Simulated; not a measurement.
## Geometry relaxation of PtSe2N (part 1 of 2)

- system: PtSe2N (slab, 4 atoms in the cell)
- method: DFT PBE+D3(BJ), scalar-relativistic, plane waves, PAW, PAW set soft_1, spin-polarised

The structure derives from an entry of the Crystallography Open Database. The input holds or restrains some coordinates. Forces given for the steps count only the free coordinates. Figures and captions count atoms from 1; the log counts them from 0 in places.

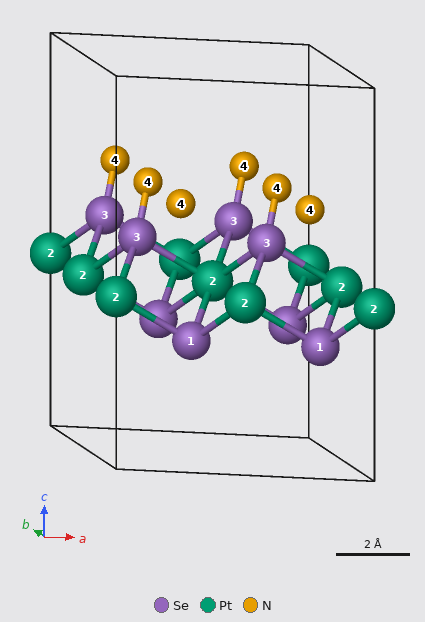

*The structure as given in the input (ball-and-stick view of the 2 × 2 repeat of the cell, with the vacuum cut short, seen slightly off an axis; atoms are numbered from 1 in the order of the input). An atom can appear more than once, as a periodic image.*

Input file:
```yaml
crystal:
  lattice:
    - [3.7070358307, 0.0, 0.0]
    - [-1.8535179153, 3.2103872021, 0.0]
    - [0.0, 0.0, 18.1490805844]
  atoms:
    - { symbol: Se, position: [0.6666666667, 0.3333333333, 0.2203968395] }
    - { symbol: Pt, position: [0.0, 0.0, 0.293377963] }
    - { symbol: Se, position: [0.3333333333, 0.6666666667, 0.3663590865] }
    - { symbol: "N", position: [0.5, 1.0, 0.4415606021], spin: 3.0 }
basis:
  ecutwfc: 420
kpoints:
  mp_grid: { grid: [9, 9, 1] }
hamiltonian:
  xc: pbe
  pseudopotentials: { kind: paw, paw: { folder: soft_1 } }
  dispersion: d3bj
scf:
  occupations: { method: gaussian, width: 0.05 }
output:
  forces: true
  eigenvalues: true
  populations: true
magnetization:
  spin_polarized: true
relax:
  adjacent_minimum: "off"
  f_tol: 0.025
  max_steps: 16
  constraints: [{ sites: [0, 1, 2] }, { sites: [3], fix: xy }]
efield:
  axis: 3
  dipole_correction: true
  ramp_width: 0.04
```

Launch command:
```bash
dft run input.yaml --threads 2 --pin off --max-ram 6144MiB --backend cpu --events-out ev --progress --plain --runs-dir out
```

Log:
```
Engine: dft, aarch64-unknown-linux-gnu
Pseudopotentials: kind: paw
Pseudopotential: Se, paw, valence charge 16, recommended cutoff 420 eV (normal), [file]
Pseudopotential: Pt, paw, valence charge 18, recommended cutoff 420 eV (normal), [file]
Pseudopotential: N, paw, valence charge 5, recommended cutoff 420 eV (normal), [file]
Functional definition: PBE
  parameter kappa = 0.804
  parameter beta = 0.06672455060314922
  exchange = pbe_x(kappa = kappa, mu = beta*pi^2/3)
  correlation = pbe_c(beta = beta)
Crystal: 4 atoms, lattice volume = 215.993 Å³
Basis set: ecut = 420 eV, 4225 PW (Γ), exchange–correlation on 50×50×250 points (8 copies of the dense FFT grid, shifted against one another)
Bands: 35, of which v1, the nominal top of the filled ones, is band 28 counted from 1 (27 counted from 0)
Symmetry: 2 space group operations
k-points: 25 of 81 (time reversal used)
Non-local potential: Se, projectors of the file, l = 0: 2, l = 1: 2, l = 2: 3, l = 3: 1
Non-local potential: Pt, projectors of the file, l = 0: 3, l = 1: 2, l = 2: 2, l = 3: 1
Non-local potential: N, projectors of the file, l = 0: 2, l = 1: 2, l = 2: 1
PAW form: soft (Blöchl's): semilocal exchange-correlation on the pseudo side does not see the compensation charge
PAW one-centre angular grid: Se, 590 points (default); XC on 64 Gauss nodes
PAW one-centre angular grid: Pt, 590 points (default); XC on 64 Gauss nodes
PAW one-centre angular grid: N, 110 points (default); XC on 64 Gauss nodes
Initial density: superposition of atomic densities (neutral atoms: chi_scale 0, normalization atom)
Starting moments: Σ|m| = 3 μB on 1 of 4 sites
Initial wavefunctions: pseudopotential atomic-orbital guess
Functional: x = pbe(κ = 0.804, μ = 0.2195149727645171), c = pbe(β = 0.06672455060314922)
SCF iter   1: F=—  HF=-23843.257855 eV  |F-HF|=—  |Δ(HF+E_count)|=         —  Δρ=3.65e-2 (↑2.63e-2 ↓3.65e-2)  dr2=4.90e0  dr2_m=1.13e0  M=1.163 μB ∫|m|=1.684 μB  β_m=0.49  ethr=3.10e-3  p=0.000 e·Å  D=4.35e-6 V/Å  ΔV_dip=-0.00 eV  dr2_dipole=2.41e-2  V_vac-E_F(+/−)=4.50/4.50 eV  ⟨swp⟩=8.6  Hψ=8259  notcnv=0
Mixer restart at iter 1: flushing history
efield: sawtooth ramp at fractional position 0.8110 (placed from the atoms, in the widest stretch of the axis that holds none; the zero of the levels goes with the place), width 0.0400; the density the first Hamiltonian is built on has a dipole p = 0.000 e·Å; the dipole correction subtracts the counter field D = 4.35e-6 V/Å, which shifts the + side's vacuum level by -0.00 eV against the − side's; the planar-averaged density in the ramp window peaks in size at 9.6e-6 e/Å³
preconditioner: auto → LDOS  [metal: Δε(μ)=0.047 eV  Ē_g=10.396 eV  σ=0.050 eV  W_gap=0.47  n_scr=42 (ndim 8)  ℏωp=13.1 eV  f_vac=0.631  D(μ)=2.80/eV (n_scr^D=8)]
spin=Collinear: LDOS preconditioning applied to the charge; magnetization (m = ρ↑ − ρ↓) channel mixes plain (no charge-response kernel on spin).
SCF iter   2: F=—  HF=-23844.074363 eV  |F-HF|=—  |Δ(HF+E_count)|=   8.17e-1  Δρ=2.50e-2 (↑1.88e-2 ↓2.50e-2)  dr2=3.00e0  dr2_m=5.11e-1  M=1.000 μB ∫|m|=1.521 μB  β_m=0.62  ethr=3.10e-3  p=-0.005 e·Å  D=-4.29e-3 V/Å  ΔV_dip=0.08 eV  dr2_dipole=8.04e-2  V_vac-E_F(+/−)=4.75/4.67 eV  ⟨swp⟩=2.1  Hψ=2688  notcnv=0  defer=117
density mixer auto → msr1: a metal under ldos (density of states about μ 0.96 of a free-electron gas's, 42 screened modes)
SCF iter   3: F=—  HF=-23844.720647 eV  |F-HF|=—  |Δ(HF+E_count)|=   6.46e-1  Δρ=4.75e-3 (↑4.75e-3 ↓4.58e-3)  dr2=2.61e-1  dr2_m=1.99e-2  M=0.998 μB ∫|m|=1.216 μB  β_m=0.75  ethr=3.10e-3  p=-0.066 e·Å  D=-5.52e-2 V/Å  ΔV_dip=1.00 eV  dr2_dipole=8.21e-2  V_vac-E_F(+/−)=6.17/5.17 eV  ⟨swp⟩=3.1  Hψ=2937  notcnv=0  defer=127
SCF iter   4: F=—  HF=-23844.738971 eV  |F-HF|=—  |Δ(HF+E_count)|=         —  Δρ=3.25e-3 (↑2.12e-3 ↓3.25e-3)  dr2=7.45e-2  dr2_m=8.70e-3  M=1.000 μB ∫|m|=1.170 μB  β_m=0.75  ethr=4.74e-4  p=-0.112 e·Å  D=-9.42e-2 V/Å  ΔV_dip=1.71 eV  dr2_dipole=1.44e-2  V_vac-E_F(+/−)=6.79/5.08 eV  ⟨swp⟩=3.0  Hψ=3034  notcnv=0  defer=130
SCF iter   5: F=—  HF=-23844.726434 eV  |F-HF|=—  |Δ(HF+E_count)|=   1.25e-2  Δρ=1.00e-3 (↑9.75e-4 ↓1.00e-3)  dr2=7.31e-3  dr2_m=6.83e-4  M=1.000 μB ∫|m|=1.163 μB  β_m=0.73  ethr=1.35e-4  p=-0.136 e·Å  D=-1.14e-1 V/Å  ΔV_dip=2.07 eV  dr2_dipole=8.23e-5  V_vac-E_F(+/−)=7.09/5.02 eV  ⟨swp⟩=2.0  Hψ=2318  notcnv=0  defer=130
SCF iter   6: F=—  HF=-23844.726266 eV  |F-HF|=—  |Δ(HF+E_count)|=   1.68e-4  Δρ=3.64e-4 (↑3.64e-4 ↓2.89e-4)  dr2=4.66e-4  dr2_m=1.19e-4  M=1.000 μB ∫|m|=1.161 μB  β_m=0.86  ethr=1.33e-5  p=-0.141 e·Å  D=-1.18e-1 V/Å  ΔV_dip=2.14 eV  dr2_dipole=3.09e-5  V_vac-E_F(+/−)=7.16/5.03 eV  ⟨swp⟩=2.1  Hψ=2371  notcnv=0  defer=130
SCF iter   7: F=—  HF=-23844.726423 eV  |F-HF|=—  |Δ(HF+E_count)|=   1.57e-4  Δρ=1.12e-4 (↑8.93e-5 ↓1.12e-4)  dr2=6.59e-5  dr2_m=9.98e-6  M=1.000 μB ∫|m|=1.160 μB  β_m=0.79  ethr=8.48e-7  p=-0.139 e·Å  D=-1.16e-1 V/Å  ΔV_dip=2.11 eV  dr2_dipole=8.19e-6  V_vac-E_F(+/−)=7.16/5.05 eV  ⟨swp⟩=2.0  Hψ=2520  notcnv=0  defer=130
SCF iter   8: F=—  HF=-23844.726439 eV  |F-HF|=—  |Δ(HF+E_count)|=   1.61e-5  Δρ=4.85e-5 (↑4.67e-5 ↓4.85e-5)  dr2=7.47e-6  dr2_m=3.08e-6  M=1.000 μB ∫|m|=1.159 μB  β_m=0.80  ethr=1.20e-7  p=-0.140 e·Å  D=-1.17e-1 V/Å  ΔV_dip=2.12 eV  dr2_dipole=3.11e-7  V_vac-E_F(+/−)=7.16/5.04 eV  ⟨swp⟩=2.1  Hψ=3132  notcnv=0  defer=130
SCF iter   9: F=—  HF=-23844.726441 eV  |F-HF|=—  |Δ(HF+E_count)|=   1.43e-6  Δρ=2.24e-5 (↑1.73e-5 ↓2.24e-5)  dr2=1.27e-6  dr2_m=6.03e-7  M=1.000 μB ∫|m|=1.159 μB  β_m=0.86  ethr=1.36e-8  p=-0.140 e·Å  D=-1.17e-1 V/Å  ΔV_dip=2.12 eV  dr2_dipole=3.98e-8  V_vac-E_F(+/−)=7.17/5.04 eV  ⟨swp⟩=3.4  Hψ=3472  notcnv=0  defer=130
SCF iter  10: F=-23844.726441 eV  HF=-23844.726441 eV  |F-HF|=2.82e-7  |Δ(HF+E_count)|=   3.02e-7  Δρ=8.53e-6 (↑6.16e-6 ↓8.53e-6)  dr2=5.17e-7  dr2_m=6.29e-8  M=1.000 μB ∫|m|=1.159 μB  ethr=2.30e-9  p=-0.140 e·Å  D=-1.17e-1 V/Å  ΔV_dip=2.13 eV  dr2_dipole=1.18e-7  V_vac-E_F(+/−)=7.17/5.04 eV  ⟨swp⟩=12.6  Hψ=8798  notcnv=0
SCF 1 converged in 10 iterations: F = -23844.726441 eV  dr2 = 5.17e-7
  greatest PAW one-centre occupation: 1.000 electrons in one spin orbital (limit 2), on the Pt atom at site 1 (counted from 0), in its partial waves of l = 0
relax step   1: F+E_penalty+E_count = -23844.72644063 eV  Δ(F+E_penalty+E_count) = +0.000e0 eV  max|allowed force component| = 1.355e-1 eV/Å  Δτ_max = 0.0000 Å  (10 SCF iters, dr2 threshold 1.56e-5 eV, accepted)
Initial density: handed on by an earlier stage of this run
Starting moments: Σ|m| = 3 μB on 1 of 4 sites; this step starts from the density that it was given
Initial wavefunctions: those handed on with the density
iter 1 solved again at ethr=1.33e-7 eV; its pass at ethr=3.10e-3 eV (dr2=7.32e-5 eV) is discarded
SCF iter   1: F=—  HF=-23844.726676 eV  |F-HF|=—  |Δ(HF+E_count)|=         —  Δρ=2.87e-4 (↑2.43e-4 ↓2.87e-4)  dr2=7.35e-5  dr2_m=1.11e-4  M=1.000 μB ∫|m|=1.161 μB  β_m=1.00  ethr=1.33e-7  p=-0.140 e·Å  D=-1.17e-1 V/Å  ΔV_dip=2.13 eV  dr2_dipole=5.75e-6  V_vac-E_F(+/−)=7.17/5.04 eV  ⟨swp⟩=2.0  Hψ=5346  notcnv=0  defer=50
efield: sawtooth ramp at fractional position 0.8110 (handed on by an earlier solve), width 0.0400; the density the first Hamiltonian is built on has a dipole p = -0.140 e·Å; the dipole correction subtracts the counter field D = -1.17e-1 V/Å, which shifts the + side's vacuum level by +2.13 eV against the − side's; the planar-averaged density in the ramp window peaks in size at 1.0e-5 e/Å³
preconditioner: auto → LDOS  [metal: Δε(μ)=0.042 eV  Ē_g=10.416 eV  σ=0.050 eV  W_gap=0.45  n_scr=10 (ndim 8)  ℏωp=13.1 eV  f_vac=0.636  D(μ)=1.87/eV (n_scr^D=6)]
spin=Collinear: LDOS preconditioning applied to the charge; magnetization (m = ρ↑ − ρ↓) channel mixes plain (no charge-response kernel on spin).
SCF iter   2: F=—  HF=-23844.726840 eV  |F-HF|=—  |Δ(HF+E_count)|=   1.64e-4  Δρ=1.10e-4 (↑8.06e-5 ↓1.10e-4)  dr2=2.14e-5  dr2_m=7.18e-6  M=1.000 μB ∫|m|=1.162 μB  β_m=0.35  ethr=1.33e-7  p=-0.140 e·Å  D=-1.17e-1 V/Å  ΔV_dip=2.13 eV  dr2_dipole=1.17e-6  V_vac-E_F(+/−)=7.17/5.04 eV  ⟨swp⟩=2.0  Hψ=2426  notcnv=0  defer=58
density mixer auto → msr1: a metal under ldos (density of states about μ 1.07 of a free-electron gas's, 42 screened modes)
SCF iter   3: F=—  HF=-23844.726859 eV  |F-HF|=—  |Δ(HF+E_count)|=   1.85e-5  Δρ=5.52e-5 (↑5.24e-5 ↓5.52e-5)  dr2=4.05e-6  dr2_m=2.61e-6  M=1.000 μB ∫|m|=1.163 μB  β_m=0.57  ethr=3.90e-8  p=-0.140 e·Å  D=-1.17e-1 V/Å  ΔV_dip=2.13 eV  dr2_dipole=1.11e-9  V_vac-E_F(+/−)=7.17/5.04 eV  ⟨swp⟩=2.2  Hψ=2431  notcnv=0  defer=68
SCF iter   4: F=—  HF=-23844.726863 eV  |F-HF|=—  |Δ(HF+E_count)|=   4.60e-6  Δρ=1.82e-5 (↑1.82e-5 ↓1.44e-5)  dr2=9.08e-7  dr2_m=1.53e-7  M=1.000 μB ∫|m|=1.162 μB  β_m=0.73  ethr=7.36e-9  p=-0.140 e·Å  D=-1.17e-1 V/Å  ΔV_dip=2.13 eV  dr2_dipole=1.06e-8  V_vac-E_F(+/−)=7.17/5.04 eV  ⟨swp⟩=2.2  Hψ=2447  notcnv=0  defer=74
SCF iter   5: F=-23844.726864 eV  HF=-23844.726864 eV  |F-HF|=3.96e-7  |Δ(HF+E_count)|=   2.90e-7  Δρ=5.69e-6 (↑5.69e-6 ↓5.27e-6)  dr2=1.18e-7  dr2_m=1.65e-8  M=1.000 μB ∫|m|=1.162 μB  ethr=1.65e-9  p=-0.140 e·Å  D=-1.17e-1 V/Å  ΔV_dip=2.13 eV  dr2_dipole=5.42e-10  V_vac-E_F(+/−)=7.17/5.04 eV  ⟨swp⟩=8.3  Hψ=7478  notcnv=0
SCF 2 converged in 5 iterations: F = -23844.726864 eV  dr2 = 1.18e-7
relax step   2: F+E_penalty+E_count = -23844.72686412 eV  Δ(F+E_penalty+E_count) = -4.235e-4 eV  max|allowed force component| = 7.847e-2 eV/Å  Δτ_max = 0.0040 Å  (5 SCF iters, dr2 threshold 1.15e-6 eV, accepted)
```

Run time: the PBE+D3(BJ) relaxation behind this (4 atoms in its input) took 69 s on 2 threads of Arm Neoverse V1, with a peak memory of 0.64 GiB. The host was shared with other jobs. The program was a development build.
